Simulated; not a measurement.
# As on the Na site in NaAsF₆: how the atoms around it move

As on the Na site in NaAsF₆, a crystal with space group R3̄: charge state +2, in a supercell of 64 atoms. The atoms were relaxed with PBEsol.

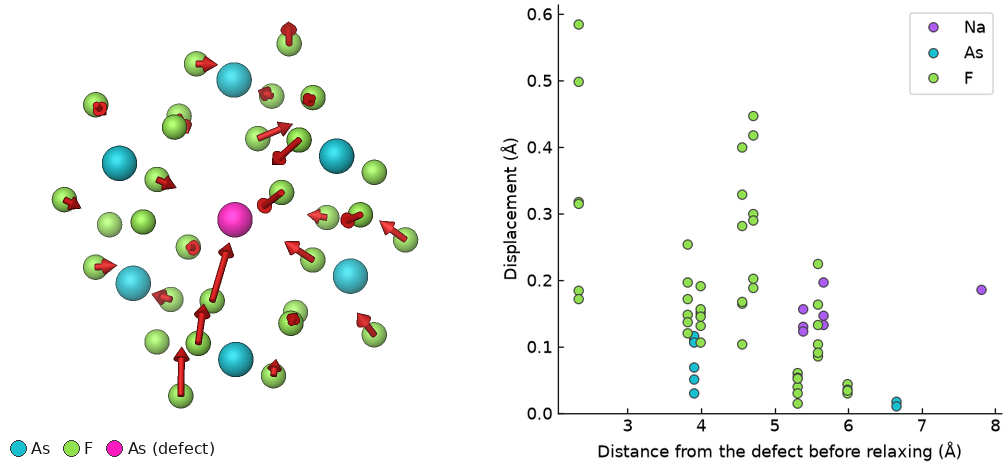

Left: the surroundings of the defect before relaxing, with arrows 3 times as long as the displacements. Right: how far each other atom moves.

The nearest neighbours of the As atom are six F. Some of them move toward it and others away: F from 2.32 Å to 1.82–2.45 Å. The largest displacement of another atom is 0.58 Å; beyond 5.4 Å, half the shortest distance between a defect and its periodic image, no atom moves by more than 0.23 Å.

Cost of the run (relaxation of atoms, PBEsol, Na7As9F48, 64 atoms, charge +2, k-mesh 1×1×1, cutoff 420 eV): 3.2 min of wall time on 4 threads of Arm Neoverse V2, shared host.
